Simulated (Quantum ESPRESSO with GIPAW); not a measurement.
# ²⁹Si shift of SrLi₂SiO₄, calculated and measured

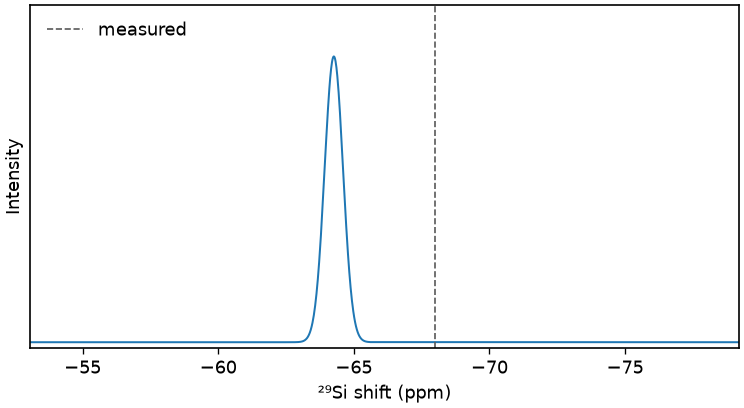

SrLi₂SiO₄, trigonal, space group P3₁21 (No. 152). The magnetic shielding tensors come from a GIPAW calculation (LDA, Quantum ESPRESSO), after the atoms had been relaxed with PBEsol in the given cell. Shifts (zero: tetramethylsilane) follow from the shieldings by a line fitted to 4 measured values of other solids, which scatter about it by 0.6 ppm. The spectrum is drawn from the tensors for spinning at 10 kHz in 9.4 T, with lines 0.80 ppm wide; couplings between nuclei are left out.

All Si atoms are equivalent, each with four O at 1.65 to 1.66 Å, none of them bridging.

Measured shift (dashed): −68.0 ppm, in “Reduced Local Symmetry in Lithium Compound Li2SrSiO4 Distinguished by an Eu3+ Spectroscopy Probe” (2019, PMC6702644). The calculation misses it by 3.7 ppm.

Wall times in the study that this comes from, which may hold more runs than are used here (LDA, SrLi2SiO4, 24 atoms, k-mesh 3×3×1, cutoff 115 Ry), all on 8 MPI ranks of Arm Neoverse V2, shared host:

| program | run | wall time |
| --- | --- | --- |
| Quantum ESPRESSO's pw.x | SCF | 3.8 min |
| Quantum ESPRESSO's gipaw.x | NMR shieldings | 22 min |

Each time is that of one step. Some steps read the files of earlier runs, which need not all be listed here.

[This study's Quantum ESPRESSO runs used a patched development version (8.0dev).]
